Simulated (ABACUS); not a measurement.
**Geometry relaxation of Pt (part 1 of 2)**

Pt (Fm-3m, 1 atom in the cell), computed with Kohn-Sham DFT of a periodic cell, LDA, PseudoDojo NC SR 0.4.1 LDA stringent, no spin polarisation (ABACUS 3.10.1).

The structure derives from an entry of the Crystallography Open Database.

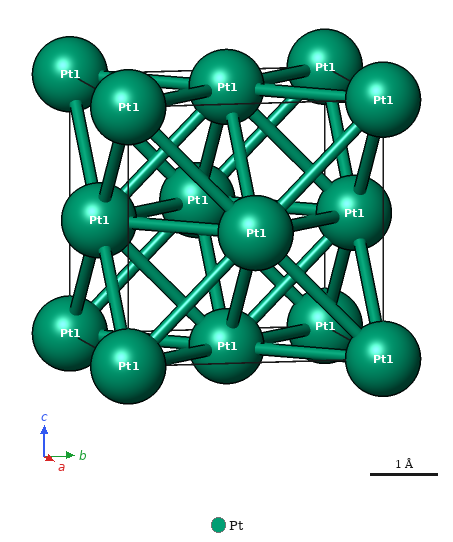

The starting structure (ball-and-stick view of the cell 4 times as large as that of the calculation, set on its symmetry axes, seen slightly off an axis; atoms are numbered from 1 in the order of the input). Near neighbours in the crystal (not all of them lie inside the picture): Pt has 12 Pt at 2.77 Å.

The input:
```
INPUT_PARAMETERS
suffix              Pt
calculation         cell-relax
basis_type          lcao
pseudo_dir          ./
orbital_dir         ./
latname             fcc
symmetry            1
dft_functional      pz
ecutwfc             100
pseudo_rcut         10
nspin               1
nbands              13
ks_solver           scalapack_gvx
smearing_method     fd
smearing_sigma      0.00367493
scf_thr             1e-07
scf_nmax            100
mixing_type         broyden
mixing_beta         0.7
cal_force           1
cal_stress          1
out_mul             1
relax_nmax          60
force_thr_ev        0.01
relax_method        cg
out_stru            1
stress_thr          0.5
```

File STRU:
```
ATOMIC_SPECIES
Pt 195.0840 Pt.upf

NUMERICAL_ORBITAL
Pt_confined-atom_7au_3s2p2d1f.orb

LATTICE_CONSTANT
7.4111279156

ATOMIC_POSITIONS
Direct

Pt
0.0
1
0.0000000000 0.0000000000 0.0000000000 1 1 1
```

File KPT:
```
K_POINTS
0
Gamma
11 11 11 0 0 0
```

Launched with:
```bash
OMP_NUM_THREADS=1 mpirun -np 4 abacus > log
```

What the program printed:
```
ABACUS v3.10.1

               Atomic-orbital Based Ab-initio Computation at UStc

 ------------------------------------------------------------------------------------

 READING GENERAL INFORMATION
                           global_out_dir = OUT.Pt/
                           global_in_card = INPUT
                               pseudo_dir = ./
                              orbital_dir = ./
                                    DSIZE = 4
                                    GSIZE = 1

 READING UNITCELL INFORMATION
                                    ntype = 1
                  lattice constant (Bohr) = 7.41113
              lattice constant (Angstrom) = 3.9218

 READING ATOM TYPE 1
                               atom label = Pt
                      L=0, number of zeta = 3
                      L=1, number of zeta = 2
                      L=2, number of zeta = 2
                      L=3, number of zeta = 1
             number of atom for this type = 1

                        TOTAL ATOM NUMBER = 1
DIRECT COORDINATES
    atom                   x                   y                   z     mag                  vx                  vy                  vz
taud_Pt1            0.0000000000        0.0000000000        0.0000000000  0.0000        0.0000000000        0.0000000000        0.0000000000

                          Volume (Bohr^3) = 101.764
                             Volume (A^3) = 15.0798

 Lattice vectors: (Cartesian coordinate: in unit of a_0)
                 -0.5                  +0                +0.5
                   +0                +0.5                +0.5
                 -0.5                +0.5                  +0
 Reciprocal vectors: (Cartesian coordinate: in unit of 2 pi/a_0)
                   -1                  -1                  +1
                   +1                  +1                  +1
                   -1                  +1                  -1
 The esolver type has been set to : ksdft_lcao

                PAO radial cut off (Bohr) = 10

 Read in pseudopotential file is Pt.upf
                     pseudopotential type = NC
          exchange-correlation functional = SLAPWNOGXNOGC
                 nonlocal core correction = 1
                        valence electrons = 18
                                     lmax = 3
                           number of zeta = 4
                     number of projectors = 8
                           L of projector = 0
                           L of projector = 0
                           L of projector = 1
                           L of projector = 1
                           L of projector = 2
                           L of projector = 2
                           L of projector = 3
                           L of projector = 3
 XC functional updated to : pz
          exchange-correlation functional = PZ
     initial pseudo atomic orbital number = 10

 SETUP THE ELECTRONS NUMBER
            electron number of element Pt = 18
      total electron number of element Pt = 18
            AUTOSET number of electrons:  = 18
                           occupied bands = 9
                                   NLOCAL = 26
                                   NBANDS = 13
                                   NBANDS = 13
                                   NLOCAL = 26

%%%%%%%%%%%%%%%%%%%%%%%%%%%%%%%%%%%%%%%%%%%%%%%%%%%%%%%%%%%%%%%%%%%%%%%%%%%%%%%%%%%%%%%%%%%%%%%%%%%%%%%%%%
 Warning: the number of valence electrons in pseudopotential > 10 for Pt: [Xe] 4f14 5d9 6s1
 Pseudopotentials with additional electrons can yield (more) accurate outcomes, but may be less efficient.
 If you're confident that your chosen pseudopotential is appropriate, you can safely ignore this warning.
%%%%%%%%%%%%%%%%%%%%%%%%%%%%%%%%%%%%%%%%%%%%%%%%%%%%%%%%%%%%%%%%%%%%%%%%%%%%%%%%%%%%%%%%%%%%%%%%%%%%%%%%%%

 SETUP THE PLANE WAVE BASIS
 energy cutoff for charge/potential (unit:Ry) = 400
            fft grid for charge/potential = [ 36, 36, 36 ]
                        fft grid division = [ 3, 3, 3 ]
        big fft grid for charge/potential = [ 12, 12, 12 ]
                                     nbxx = 432
                                     nrxx = 11664

 SETUP PLANE WAVES FOR CHARGE/POTENTIAL
                    number of plane waves = 13803
                         number of sticks = 757

 PARALLEL PW FOR CHARGE/POTENTIAL
     PROC   COLUMNS(POT)             PW
        1            189           3450
        2            189           3452
        3            190           3451
        4            189           3450
 --------------- sum -------------------
        4            757          13803
                            number of |g| = 187
                                  max |g| = 556
                                  min |g| = 0

----------- Double Check Mixing Parameters Begin ------------
mixing_type: broyden
mixing_beta: 0.7
mixing_gg0: 1
mixing_gg0_min: 0.1
mixing_ndim: 8
----------- Double Check Mixing Parameters End ------------

 LATTICE VECTORS: (CARTESIAN COORDINATE: IN UNIT OF A0)
                 -0.5                  +0                +0.5
                   +0                +0.5                +0.5
                 -0.5                +0.5                  +0
                       right hand lattice = 1
                                   NORM_A = 0.707107
                                   NORM_B = 0.707107
                                   NORM_C = 0.707107
                           ALPHA (DEGREE) = 60
                           BETA  (DEGREE) = 60
                           GAMMA (DEGREE) = 60

 The lattice vectors have been changed (STRU_SIMPLE.cif)

(for optimal symmetric configuration:)
                             BRAVAIS TYPE = 3
                     BRAVAIS LATTICE NAME = 03. Cubic F (face-centered)
                                    ibrav = 3
                                    IBRAV = 3
                                  BRAVAIS = FACE CENTERED CUBIC
                       LATTICE CONSTANT A = 1
Original cell was already a primitive cell.
                        ROTATION MATRICES = 48
              PURE POINT GROUP OPERATIONS = 48
                   SPACE GROUP OPERATIONS = 48
                              POINT GROUP = O_h
               POINT GROUP IN SPACE GROUP = O_h

 SETUP K-POINTS
                                    nspin = 1
                   Input type of k points = Monkhorst-Pack(Gamma)
                                   nkstot = 1331
                       right hand lattice = 1
(for reciprocal lattice: )
                             BRAVAIS TYPE = 2
                     BRAVAIS LATTICE NAME = 02. Cubic I (body-centered)
                                    ibrav = 2
                       right hand lattice = 1
(for k-lattice: )
                             BRAVAIS TYPE = 2
                     BRAVAIS LATTICE NAME = 02. Cubic I (body-centered)
                                    ibrav = 2
                       right hand lattice = 1
                        ROTATION MATRICES = 48
                               nkstot_ibz = 56
K-POINTS REDUCTION ACCORDING TO SYMMETRY
     IBZ    DIRECT_X    DIRECT_Y    DIRECT_Z  WEIGHT  ibz2bz
       1  0.00000000  0.00000000  0.00000000  0.0008       0
       2  0.09090909  0.09090909  0.09090909  0.0060       1
       3  0.18181818  0.18181818  0.18181818  0.0060       2
       4  0.27272727  0.27272727  0.27272727  0.0060       3
       5  0.36363636  0.36363636  0.36363636  0.0060       4
       6  0.45454545  0.45454545  0.45454545  0.0060       5
       7  0.09090909  0.09090909  0.00000000  0.0045      12
       8  0.18181818  0.18181818  0.09090909  0.0180      13
       9  0.27272727  0.27272727  0.18181818  0.0180      14
      10  0.36363636  0.36363636  0.27272727  0.0180      15
      11  0.45454545  0.45454545  0.36363636  0.0180      16
      12 -0.45454545  0.45454545  0.45454545  0.0180      17
      13  0.45454545  0.36363636  0.36363636  0.0180      18
      14  0.36363636  0.27272727  0.27272727  0.0180      19
      15  0.27272727  0.18181818  0.18181818  0.0180      20
      16  0.18181818  0.09090909  0.09090909  0.0090      21
      17  0.18181818  0.18181818  0.00000000  0.0045      24
      18  0.27272727  0.27272727  0.09090909  0.0180      25
      19  0.36363636  0.36363636  0.18181818  0.0180      26
      20  0.45454545  0.45454545  0.27272727  0.0180      27
      21 -0.36363636  0.45454545  0.45454545  0.0180      28
      22 -0.45454545  0.36363636  0.36363636  0.0180      29
      23  0.45454545  0.27272727  0.27272727  0.0180      30
      24  0.36363636  0.18181818  0.18181818  0.0090      31
      25  0.27272727  0.27272727  0.00000000  0.0045      36
      26  0.36363636  0.36363636  0.09090909  0.0180      37
      27  0.45454545  0.45454545  0.18181818  0.0180      38
      28 -0.27272727  0.45454545  0.45454545  0.0180      39
      29 -0.36363636  0.36363636  0.36363636  0.0180      40
      30 -0.45454545  0.27272727  0.27272727  0.0090      41
[... 26 further k points ...]

                               nkstot now = 56
[... K-POINTS DIRECT COORDINATES: 56 rows ...]

           k-point number in this process = 56
       minimum distributed K point number = 56
[... stars of the k points ...]

[... K-POINTS CARTESIAN COORDINATES: 56 rows ...]

[... K-POINTS DIRECT COORDINATES: 56 rows ...]

 SETUP PLANE WAVES FOR WAVE FUNCTIONS
     energy cutoff for wavefunc (unit:Ry) = 100
              fft grid for wave functions = [ 36, 36, 36 ]
                    number of plane waves = 2445
                         number of sticks = 241

 PARALLEL PW FOR WAVE FUNCTIONS
     PROC   COLUMNS(POT)             PW
        1             60            611
        2             61            613
        3             60            611
        4             60            610
 --------------- sum -------------------
        4            241           2445

 SET NONLOCAL PSEUDOPOTENTIAL PROJECTORS
 max number of nonlocal projetors among all species is 8

 -------------------------------------------
 STEP OF RELAXATION : 1
 -------------------------------------------

 SETUP SEARCHING RADIUS FOR PROGRAM TO SEARCH ADJACENT ATOMS
                  longest orb rcut (Bohr) = 7
   longest nonlocal projector rcut (Bohr) = 1.94
                     search radius (Bohr) = 17.9
              searching radius is (Bohr)) = 17.9
         searching radius unit is (Bohr)) = 7.41
                         PeriodicBoundary = 1
                        Radius(unit:lat0) = 2.41
                                   glayer = [ 6, 6, 6 ]
                             glayer_minus = [ 5, 5, 5 ]

Find the coordinate range of the input atom(unit:lat0).
                                  min_tau = [ -5, -5, -5 ]
                                  max_tau = [ 5, 5, 5 ]
                                BoxNumber = [ 11, 11, 11 ]

 SETUP EXTENDED REAL SPACE GRID FOR GRID INTEGRATION
                          real space grid = [ 36, 36, 36 ]
                 big cell numbers in grid = [ 12, 12, 12 ]
             meshcell numbers in big cell = [ 3, 3, 3 ]
                        extended fft grid = [ 20, 20, 20 ]
                dimension of extened grid = [ 53, 53, 53 ]
                            UnitCellTotal = 125
              Atom number in sub-FFT-grid = 1
    Local orbitals number in sub-FFT-grid = 26
                                ParaV.nnr = 23829
                                 init_chg = atomic

 LCAO ALGORITHM --------------- ION=   1  ELEC=   1--------------------------------

 Density error is 0.0585801984034
----------------------------------------------------------
     Energy           Rydberg                 eV
----------------------------------------------------------
 E_KohnSham     -261.3251448355      -3555.5110004375
 E_Harris       -264.1477041874      -3593.9138905665
 E_Fermi        1.7833256137         24.2633897354
----------------------------------------------------------

 LCAO ALGORITHM --------------- ION=   1  ELEC=   2--------------------------------

 Density error is 0.0185865198668
----------------------------------------------------------
     Energy           Rydberg                 eV
----------------------------------------------------------
 E_KohnSham     -261.3474104731      -3555.8139399795
 E_Harris       -260.2902069902      -3541.4299486655
 E_Fermi        1.6763086877         22.8073497592
----------------------------------------------------------

 LCAO ALGORITHM --------------- ION=   1  ELEC=   3--------------------------------

 Density error is 0.00413857180327
----------------------------------------------------------
     Energy           Rydberg                 eV
----------------------------------------------------------
 E_KohnSham     -261.3502489148      -3555.8525589599
 E_Harris       -261.4400830854      -3557.0748155546
 E_Fermi        1.7065044086         23.2181836187
----------------------------------------------------------

 LCAO ALGORITHM --------------- ION=   1  ELEC=   4--------------------------------

 Density error is 0.000151675012618
----------------------------------------------------------
     Energy           Rydberg                 eV
----------------------------------------------------------
 E_KohnSham     -261.3502661346      -3555.8527932465
 E_Harris       -261.3449368012      -3555.7802839456
 E_Fermi        1.7032731609         23.1742202391
----------------------------------------------------------

 LCAO ALGORITHM --------------- ION=   1  ELEC=   5--------------------------------

 Density error is 4.0511579706e-05
----------------------------------------------------------
     Energy           Rydberg                 eV
----------------------------------------------------------
 E_KohnSham     -261.3502662360      -3555.8527946265
 E_Harris       -261.3524052668      -3555.8818976340
 E_Fermi        1.7034695411         23.1768921285
----------------------------------------------------------

 LCAO ALGORITHM --------------- ION=   1  ELEC=   6--------------------------------

 Density error is 5.02823922359e-06
----------------------------------------------------------
     Energy           Rydberg                 eV
----------------------------------------------------------
 E_KohnSham     -261.3502662429      -3555.8527947205
 E_Harris       -261.3505325825      -3555.8564184565
 E_Fermi        1.7034187971         23.1762017203
----------------------------------------------------------

 LCAO ALGORITHM --------------- ION=   1  ELEC=   7--------------------------------

 Density error is 3.09786167312e-08
----------------------------------------------------------
     Energy           Rydberg                 eV
----------------------------------------------------------
 E_KohnSham     -261.3502662432      -3555.8527947244
 E_KS(sigma->0) -261.3496389048      -3555.8442593482
 E_Harris       -261.3502663311      -3555.8527959200
 E_band         -9.7552216679        -132.7265999366
 E_one_elec     -51.5892757125       -701.9081053823
 E_Hartree      37.9856369252        516.8211043418
 E_xc           -47.3041809755       -643.6064004896
 E_Ewald        -200.4411918037      -2727.1423224419
 E_entropy(-TS) -0.0012546767        -0.0170707524
 E_descf        0.0000000000         0.0000000000
 E_exx          0.0000000000         0.0000000000
 E_Fermi        1.7034116805         23.1761048946
----------------------------------------------------------

 charge density convergence is achieved
 final etot is -3555.8527947 eV
 EFERMI = 23.176104895 eV

 STATE ENERGY(eV) AND OCCUPATIONS    NSPIN == 1
[... levels at 56 further k points ...]
```
